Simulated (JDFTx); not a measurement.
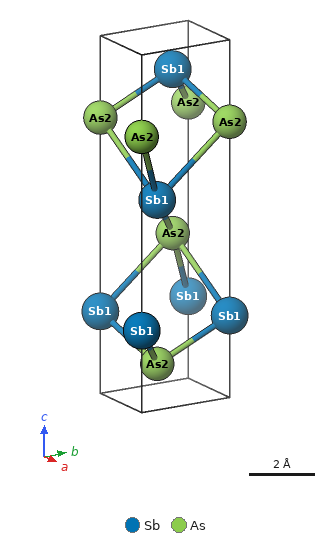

Fig. 1: The structure as given in the input (ball-and-stick view of the cell 3 times as large as that of the calculation, set on its symmetry axes, seen slightly off an axis; atoms are numbered from 1 in the order of the input). Near neighbours in the crystal (not all of them lie inside the picture): Sb has 6 As at 2.73 to 3.30 Å; As has 6 Sb at 2.73 to 3.30 Å.

## SbAs: band-structure run

SbAs (R3m, 2 atoms in the cell), computed with Kohn-Sham DFT of a periodic cell, LDA, SG15-PBE-1.2, no spin polarisation (JDFTx 1.7.0 (patched build)).

The structure derives from a Materials Project entry.

Input file
```
include SbAs.lattice
coords-type Lattice
include SbAs.ionpos

ion-species pseudo/Sb.upf
ion-species pseudo/As.upf
elec-cutoff 40 320
elec-ex-corr lda-PW
elec-smearing Fermi 0.0018374661
elec-n-bands 16
electronic-minimize nIterations 30 energyDiffThreshold 1e-06
davidson-band-ratio 1.3
forces-output-coords Cartesian
include path.kpoints
symmetries none
fix-electron-density run.$VAR

dump-name bands.$VAR
dump End Ecomponents EigStats BandEigs Kpoints Forces
```

File SbAs.lattice
```
lattice \
    3.8412729801    -3.8412729801     0.0000000000 \
    2.2177599891     2.2177599891    -4.4355199781 \
    7.0233453433     7.0233453433     7.0233453433
```

File SbAs.ionpos
```
ion Sb     0.7709015900     0.7709015900     0.7709015900 1
ion As     0.2291004100     0.2291004100     0.2291004100 1
```

File path.kpoints
```
kpoint +0.0000000000 +0.0000000000 +0.0000000000 0.020000000000
kpoint +0.0833333333 +0.0000000000 +0.0000000000 0.020000000000
kpoint +0.1666666667 +0.0000000000 +0.0000000000 0.020000000000
kpoint +0.2500000000 +0.0000000000 +0.0000000000 0.020000000000
kpoint +0.3333333333 +0.0000000000 +0.0000000000 0.020000000000
kpoint +0.4166666667 +0.0000000000 +0.0000000000 0.020000000000
kpoint +0.5000000000 +0.0000000000 +0.0000000000 0.020000000000
kpoint +0.5000000000 +0.0466280712 -0.0466280712 0.020000000000
kpoint +0.5000000000 +0.0932561423 -0.0932561423 0.020000000000
kpoint +0.5000000000 +0.1398842135 -0.1398842135 0.020000000000
kpoint +0.5000000000 +0.1865122847 -0.1865122847 0.020000000000
kpoint +0.5000000000 +0.2331403558 -0.2331403558 0.020000000000
kpoint +0.7668596442 +0.5000000000 +0.2331403558 0.020000000000
kpoint +0.7134877153 +0.5000000000 +0.2865122847 0.020000000000
kpoint +0.6601157865 +0.5000000000 +0.3398842135 0.020000000000
kpoint +0.6067438577 +0.5000000000 +0.3932561423 0.020000000000
kpoint +0.5533719288 +0.5000000000 +0.4466280712 0.020000000000
kpoint +0.5000000000 +0.5000000000 +0.5000000000 0.020000000000
kpoint +0.4166666667 +0.4166666667 +0.4166666667 0.020000000000
kpoint +0.3333333333 +0.3333333333 +0.3333333333 0.020000000000
kpoint +0.2500000000 +0.2500000000 +0.2500000000 0.020000000000
kpoint +0.1666666667 +0.1666666667 +0.1666666667 0.020000000000
kpoint +0.0833333333 +0.0833333333 +0.0833333333 0.020000000000
kpoint +0.0000000000 +0.0000000000 +0.0000000000 0.020000000000
kpoint +0.0407300198 +0.0000000000 -0.0407300198 0.020000000000
kpoint +0.0814600395 +0.0000000000 -0.0814600395 0.020000000000
kpoint +0.1221900593 +0.0000000000 -0.1221900593 0.020000000000
kpoint +0.1629200791 +0.0000000000 -0.1629200791 0.020000000000
kpoint +0.2036500988 +0.0000000000 -0.2036500988 0.020000000000
kpoint +0.2443801186 +0.0000000000 -0.2443801186 0.020000000000
kpoint +0.2851101384 +0.0000000000 -0.2851101384 0.020000000000
kpoint +0.3258401581 +0.0000000000 -0.3258401581 0.020000000000
kpoint +0.3665701779 +0.0000000000 -0.3665701779 0.020000000000
kpoint +0.6334298221 +0.3665701779 +0.0000000000 0.020000000000
kpoint +0.5667149110 +0.4332850890 +0.0000000000 0.020000000000
kpoint +0.5000000000 +0.5000000000 +0.0000000000 0.020000000000
kpoint +0.5667149110 +0.5667149110 +0.1165701779 0.020000000000
kpoint +0.6334298221 +0.6334298221 +0.2331403558 0.020000000000
kpoint +0.6111915184 +0.6111915184 +0.2776169632 0.020000000000
kpoint +0.5889532147 +0.5889532147 +0.3220935706 0.020000000000
kpoint +0.5667149110 +0.5667149110 +0.3665701779 0.020000000000
kpoint +0.5444766074 +0.5444766074 +0.4110467853 0.020000000000
kpoint +0.5222383037 +0.5222383037 +0.4555233926 0.020000000000
kpoint +0.5000000000 +0.5000000000 +0.5000000000 0.020000000000
kpoint +0.5000000000 +0.0000000000 +0.0000000000 0.020000000000
kpoint +0.5533719288 +0.0733140356 +0.0733140356 0.020000000000
kpoint +0.6067438577 +0.1466280712 +0.1466280712 0.020000000000
kpoint +0.6601157865 +0.2199421067 +0.2199421067 0.020000000000
kpoint +0.7134877153 +0.2932561423 +0.2932561423 0.020000000000
kpoint +0.7668596442 +0.3665701779 +0.3665701779 0.020000000000
```

Command:
```bash
jdftx -c 1 -i bands.in -o bands.out
```

The program's output
```
*************** JDFTx 1.7.0 (patched build) ***************

Input parsed successfully to the following command list (including defaults):
[... the input with its defaults ...]

---------- Initializing the Grid ----------
R =
[      3.84127     -3.84127            0  ]
[      2.21776      2.21776     -4.43552  ]
[      7.02335      7.02335      7.02335  ]
unit cell volume = 358.992
G =
[   0.817852   0.472187   0.298205  ]
[  -0.817852   0.472187   0.298205  ]
[ -8.65816e-18  -0.944374   0.298205  ]
Minimum fftbox size, Smin = [  68  68  68  ]
Chosen fftbox size, S = [  70  70  70  ]

---------- Initializing tighter grid for wavefunction operations ----------
R =
[      3.84127     -3.84127            0  ]
[      2.21776      2.21776     -4.43552  ]
[      7.02335      7.02335      7.02335  ]
unit cell volume = 358.992
G =
[   0.817852   0.472187   0.298205  ]
[  -0.817852   0.472187   0.298205  ]
[ -8.65816e-18  -0.944374   0.298205  ]
Minimum fftbox size, Smin = [  48  48  48  ]
Chosen fftbox size, S = [  48  48  48  ]

---------- Exchange Correlation functional ----------
Initalized Slater LDA exchange.
Initalized Perdew-Wang LDA correlation.

---------- Setting up pseudopotentials ----------
Width of ionic core gaussian charges (only for fluid interactions / plotting) set to 0

Reading pseudopotential file 'pseudo/Sb.upf':
  'Sb' pseudopotential, 'PBE' functional
  WARNING: this pseudopotential is for another kind of functional than that of the calculation, 'lda-PW'.
  Generated using ONCVPSP code by D. R. Hamann
  15 valence electrons, 0 orbitals, 6 projectors, 602 radial grid points, with lMax = 2
  Core radius for overlap checks: 2.77 bohrs.

Reading pseudopotential file 'pseudo/As.upf':
  'As' pseudopotential, 'PBE' functional
  WARNING: this pseudopotential is for another kind of functional than that of the calculation, 'lda-PW'.
  Generated using ONCVPSP code by D. R. Hamann
  5 valence electrons, 0 orbitals, 6 projectors, 602 radial grid points, with lMax = 2
  Core radius for overlap checks: 2.53 bohrs.

Initialized 2 species with 2 total atoms.

Folded 50 k-points by 1x1x1 to 50 k-points.

---------- Setting up k-points, bands, fillings ----------
No reducable k-points.
Computing the number of bands and number of electrons
Calculating initial fillings.
nElectrons:  20.000000   nBands: 16   nStates: 50

----- Setting up reduced wavefunction bases (one per k-point) -----
average nbasis = 4331.620 , ideal nbasis = 4337.795

---------- Setting up ewald sum ----------
Optimum gaussian width for ewald sums = 2.580185 bohr.
Real space sum over 1331 unit cells with max indices [  5  5  5  ]
Reciprocal space sum over 2197 terms with max indices [  6  6  6  ]

---------- Allocating electronic variables ----------
Reading n from file 'run.n' ... done
Initializing wave functions:  (No orbitals for LCAO)  bandwidth-limited random numbers

----------- Band structure minimization -------------
Minimization will be done independently for each quantum number.

---- Minimization of quantum number:     0  [ +0.0000000 +0.0000000 +0.0000000 ]  0.040000000 ----
BandDavidson: Iter:   0  Eband: +0.344596344697262
BandDavidson: Iter:   1  Eband: +0.200149375423291  dEband: -1.444470e-01
BandDavidson: Iter:   2  Eband: +0.075401777388179  dEband: -1.247476e-01
BandDavidson: Iter:   3  Eband: +0.034278541457221  dEband: -4.112324e-02
[... 752 lines of inner loops ...]
BandDavidson: Iter:  11  Eband: +0.023021019251087  dEband: -1.354185e-06
BandDavidson: Iter:  12  Eband: +0.023020518543922  dEband: -5.007072e-07
BandDavidson: Converged (dEband<1.000000e-06)
	FillingsUpdate:  mu: +0.353639651  nElectrons: 20.000000
WARNING: these k-points are no uniform mesh, so that mu and the fillings of partly filled bands are only those of these points: take mu from the calculation that made the density or potential.

Dumping 'bands.eigStats' ...
	eMin: -0.703573 at state 35 ( [ +0.500000 +0.500000 +0.000000 ] spin 0 )
	HOMO: +0.350486 at state 15 ( [ -0.393256 +0.500000 +0.393256 ] spin 0 )
	mu  : +0.353640
	LUMO: +0.354500 at state 42 ( [ -0.477762 -0.477762 +0.455523 ] spin 0 )
	eMax: +0.756361 at state 12 ( [ -0.233140 +0.500000 +0.233140 ] spin 0 )
	HOMO-LUMO gap: +0.004014
	Optical gap  : +0.024262 at state 6 ( [ +0.500000 +0.000000 +0.000000 ] spin 0 )
Done!
```

Results in brief

- outcome: converged
- space group (tolerance 0.01 Å): R3m (160)
- electrons treated: 20
- Fermi energy of the self-consistent step: 9.417 eV
- gap on the band path: 0.00 eV
- hardware: 1 thread of AMD EPYC (Zen 3), 192 GiB of memory available, shared host
- wall time: 56 s
- peak memory: 0.11 GiB

Notes

The settings depart from the standard set-up of this series, which can bear on the numbers. Notes on the run: WARNING: this pseudopotential is for another kind of functional than that of the calculation, 'lda-PW'. Points of doubt noted for this run: coarse mesh.
